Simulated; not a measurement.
## Single-point calculation of Cd

The run: single-point calculation of Cd (P6₃/mmc, 2 atoms in the cell). Method and program: DFT, PBEsol, all-electron LAPW, no spin polarisation.

The structure derives from an entry of the Crystallography Open Database. Figures and captions count atoms from 1; the log counts them from 0 in places.

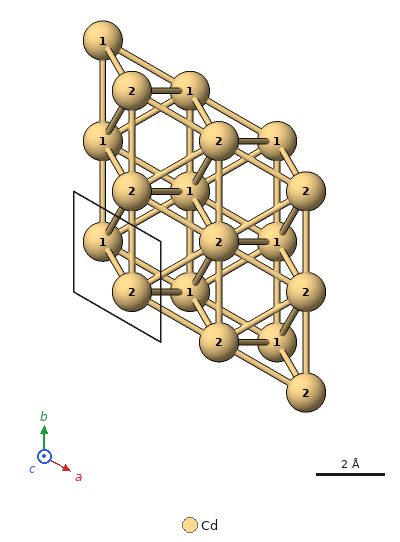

Figure 1. The input geometry (ball-and-stick view of the cell of the calculation, repeated 3 × 3 × 1, along the c axis; atoms are numbered from 1 in the order of the input). An atom can appear more than once, as a periodic image.

Summary:

| quantity | value |
| --- | --- |
| outcome | converged |
| space group (tolerance 0.01 Å) | P6₃/mmc (194) |
| electrons in bands (core shells apart) | 40 |
| free energy | −304330.1224 eV |
| Fermi energy | 15.714 eV |
| pressure | −1.53 GPa |
| largest force (length of the vector) | 0.001 eV/Å |
| hardware | 1 thread of AMD EPYC (Zen 3), 32 GiB of memory available, shared host |
| wall time | 55 s |
| peak memory | 0.81 GiB |

Remarks:

Settings chosen away from the usual ones: kpoints.mp_grid.shift = [0.5, 0.5, 0.5]. The program warns: the k-point mesh lowers the symmetry that the run can use.

Input file:
```yaml
crystal:
  lattice:
    - [2.9788725081, 0.0, 0.0]
    - [-1.489436254, 2.5797792666, 0.0]
    - [0.0, 0.0, 5.61765]
  atoms:
    - { symbol: Cd, position: [0.3333333333, 0.6666666667, 0.25] }
    - { symbol: Cd, position: [0.6666666667, 0.3333333333, 0.75] }
kpoints:
  mp_grid: { grid: [16, 16, 7], shift: [0.5, 0.5, 0.5] }
  band_path:
    path:
      - [0.0, 0.0, 0.0]
      - [0.5, 0.0, 0.0]
      - [0.3333333333, 0.3333333333, 0.0]
      - [0.0, 0.0, 0.0]
      - [0.0, 0.0, 0.5]
      - [0.5, 0.0, 0.5]
      - [0.3333333333, 0.3333333333, 0.5]
      - [0.0, 0.0, 0.5]
      - [0.5, 0.0, 0.5]
    npoints: 5
scf:
  occupations: { method: fermi_dirac, width: 0.05 }
hamiltonian:
  xc: pbesol
  pseudopotentials: { kind: all_electron, lapw: { basis_error: 0.001 } }
output:
  forces: true
  stress: true
  eigenvalues: true
```

Launched with:
```bash
dft run input.yaml --threads 1 --pin off --max-ram 2048MiB --backend cpu --events-out ev --progress --plain --runs-dir out
```

What the program printed:
```
Warning: crystal.symmetry: narrowed to the stabiliser of the k-point mesh — unitary ops 24 → 8; excluded 16 operations that carry a point of the 16×16×7 mesh (shift [0.5, 0.5, 0.5]) off the mesh (the run samples exactly the mesh kpoints.mp_grid names, as under crystal.symmetry.detect: false, and its converged state has the mesh's symmetry, not the crystal's; ε∞, the Born charges and the force constants of a linear response (`dielectric:` by the response, `phonons.method: dfpt`) are averaged over those of the crystal's operations that the state keeps within a tolerance, where `mesh_tensors`, `unaveraged_element` or `gamma_mean_max_change_ev_ang2` stands beside them; a row that `dielectric.field_direction` solves alone is averaged likewise, with nothing beside; a Γ-centred mesh of equal divisions is mapped onto itself by every operation and keeps the whole group, as does a half-shifted one under kpoints.further_shifts: images)
LAPW: plane waves up to 7.663 Å⁻¹, error target 1.0e-3 eV per atom; small_component_spin mean_spin; Cd in spheres of 1.489 Å, 20 of its electrons in bands, Dirac shells [] (how accurate: hamiltonian.pseudopotentials.lapw.basis_error, Limitations)
Engine: dft, x86_64-unknown-linux-gnu
Pseudopotentials: kind: all_electron
Pseudopotential: Cd, LAPW, valence charge 20, lapw/all_electron/scalar/gaussian/Cd, Koelling and Harmon's equation, gaussian nucleus
Functional definition: PBEsol
  exchange = pbesol_x
  correlation = pbesol_c
Crystal: 2 atoms, lattice volume = 43.171 Å³
Basis set: ecut = 223.71064392706518 eV, 337 PW (Γ), exchange–correlation at level 2
Bands: 24, of which v1, the nominal top of the filled ones, is band 20 counted from 1 (19 counted from 0)
Symmetry: 8 space group operations
k-points: 288 of 1792
Non-local potential: Cd, projectors of the file, none
Initial density: superposition of atomic densities (chi_scale 0.1, normalization cell)
Initial wavefunctions: plane waves of lowest kinetic energy (no species holds an atomic orbital)
Functional: x = pbesol(κ = 0.804, μ = 0.12345679012345678), c = pbesol(β = 0.046)
iter 1 solved again at ethr=1.67e-4 eV; its pass at ethr=1.00e-1 eV (dr2=6.66e-2 eV) is discarded
SCF iter   1: F=—  HF=-304330.264766 eV  |F-HF|=—  |Δ(HF+E_count)|=         —  Δρ=1.43e-2  dr2=6.69e-2  ethr=1.67e-4  ⟨swp⟩=3.0  Hψ=47265  notcnv=0
preconditioner: auto → Kerker (q_TF=auto, 2.694 Å⁻¹)  [metal: Δε(μ)=0.025 eV  Ē_g=12.776 eV  σ=0.050 eV  W_gap=0.12  n_scr=22 (ndim 8)  ℏωp=27.7 eV  f_vac=0.000  D(μ)=0.55/eV (n_scr^D=2)]
SCF iter   2: F=—  HF=-304330.134835 eV  |F-HF|=—  |Δ(HF+E_count)|=   1.30e-1  Δρ=7.32e-3  dr2=2.16e-2  ethr=1.67e-4  ⟨swp⟩=2.1  Hψ=21040  notcnv=0
SCF iter   3: F=—  HF=-304330.123685 eV  |F-HF|=—  |Δ(HF+E_count)|=   1.12e-2  Δρ=5.68e-3  dr2=1.38e-2  ethr=5.39e-5  ⟨swp⟩=2.0  Hψ=19925  notcnv=0
SCF iter   4: F=—  HF=-304330.122171 eV  |F-HF|=—  |Δ(HF+E_count)|=   1.51e-3  Δρ=2.80e-3  dr2=3.88e-3  ethr=3.45e-5  ⟨swp⟩=2.0  Hψ=19925  notcnv=0
iter 5 solved again at ethr=6.17e-7 eV; its pass at ethr=9.69e-6 eV (dr2=2.47e-4 eV) is discarded
SCF iter   5: F=—  HF=-304330.122376 eV  |F-HF|=—  |Δ(HF+E_count)|=   2.05e-4  Δρ=6.54e-4  dr2=2.46e-4  ethr=6.17e-7  ⟨swp⟩=2.0  Hψ=34090  notcnv=0
SCF iter   6: F=—  HF=-304330.122395 eV  |F-HF|=—  |Δ(HF+E_count)|=   1.96e-5  Δρ=1.41e-4  dr2=1.07e-5  ethr=6.16e-7  ⟨swp⟩=2.0  Hψ=19925  notcnv=0
SCF iter   7: F=—  HF=-304330.122395 eV  |F-HF|=—  |Δ(HF+E_count)|=   6.10e-7  Δρ=3.42e-5  dr2=8.12e-7  ethr=2.68e-8  ⟨swp⟩=2.0  Hψ=19925  notcnv=0
SCF iter   8: F=-304330.122394 eV  HF=-304330.122394 eV  |F-HF|=1.57e-8  |Δ(HF+E_count)|=   1.51e-7  Δρ=8.40e-6  dr2=3.53e-8  ethr=2.03e-9  ⟨swp⟩=2.0  Hψ=19925  notcnv=0
SCF 1 converged in 8 iterations: F = -304330.122394 eV  dr2 = 3.53e-8
```

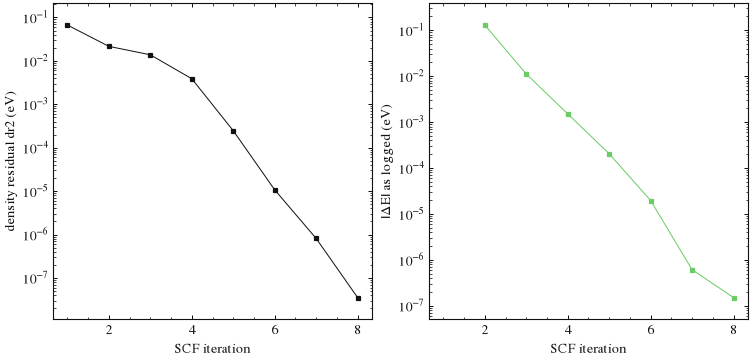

Figure 2. Convergence of the self-consistent field: density residual dr2 and size of the energy change against the SCF iteration. The residual falls at every step.

```
the search or the solves at the SCF's close seem to have found levels that the self-consistency loop had missed (the run counts 1). By its estimate they hold under 1e-12 electrons; where the run keeps them, the occupations were computed again with them
NSCF: frozen V_eff on 41 k-points
SCF converged after 8 iterations
Free energy (F): -304330.122394 eV
Harris-Foulkes:  -304330.122394 eV  (|F-HF|=1.57e-8)
Internal energy: -304330.117575 eV  (E = F + TS)
E sigma→0 (E₀):  -304330.119985 eV
Entropy (-TS):   -0.004819 eV (-2.410 meV/atom)
Fermi energy:    15.713637 eV
--- Per-component energies (eV) ---
  E_band       = -747.464261
  E_kinetic    = 318778.812561
  E_xc         = -8276.317839
  E_electrostatic = -614832.612297  (all electrons and nuclei)
  E_smearing   = -0.004819  (= −TS)
  E_closure    = 0.000000  (closes the sum)
  E_atoms      = -304327.741230  (free atoms, spherical and without spin; not in F)
  Σ components = -304330.122394   (vs F -304330.122394, Δ=0.00e0)
  Basis errors (estimates in eV, not in F): energy 2.6e-4 per atom: plane waves 2.6e-4 (1.3e-4 summed), levels above the bands 2.0e-50, relativity 1.6e-8, radial functions 7.0e-6, core shells 6.5e-8; eigenvalues (radial functions only) 1.7e-6; not estimated: angular momenta, meshes, grids; target (lapw.basis_error) 1.0e-3; muffin-tin radii Cd 1.489 Å
--- Forces (eV/Å), atoms counted from 1 ---
  atom   1  Cd    -0.00093090     0.00053746     0.00000000
  atom   2  Cd     0.00093090    -0.00053746    -0.00000000
  max |Σ_I F_I| component: 0.00e0 eV/Å
--- Stress (GPa, compression-positive) ---
       -1.976170       0.417397       0.000000
        0.417397      -1.494201      -0.000000
        0.000000      -0.000000      -1.113074
  P = ⅓ Tr σ = -1.5278 GPa (-15.278 kbar)
--- Band table (eV; the first three rows and the last of 288) ---
  k-point 0: bands = ["-87.2895", "-87.2884", "-48.3791", "-48.3603", "-48.3443", "-48.3434", "-48.3421", "-48.3413", "5.8564", "6.1189", "6.4549", "6.4954", "6.5070", "6.5441", "6.8573", "6.9901", "6.9920", "7.2108", "7.2508", "11.9080", "13.5162", "25.7224", "28.8586", "29.1025"]
  k-point 1: bands = ["-87.2894", "-87.2885", "-48.3772", "-48.3622", "-48.3440", "-48.3432", "-48.3424", "-48.3415", "5.8822", "6.0929", "6.4535", "6.4937", "6.4962", "6.5343", "6.9604", "7.0243", "7.1619", "7.1904", "7.2325", "10.5055", "15.3150", "23.8681", "28.9497", "29.2520"]
  k-point 2: bands = ["-87.2892", "-87.2887", "-48.3739", "-48.3655", "-48.3437", "-48.3429", "-48.3427", "-48.3419", "5.9288", "6.0459", "6.4549", "6.4795", "6.4953", "6.5188", "7.0302", "7.0775", "7.1509", "7.1910", "7.6368", "9.3195", "17.2873", "21.6350", "29.1232", "29.4563"]
  k-point 287: bands = ["-87.2850", "-87.2850", "-48.3954", "-48.3954", "-48.3637", "-48.3637", "-48.3544", "-48.3544", "5.7984", "5.7984", "6.0972", "6.0972", "6.9612", "6.9612", "7.2359", "7.2359", "7.5186", "7.5186", "13.7721", "13.7721", "16.0920", "16.0920", "23.5030", "23.5030"]
```
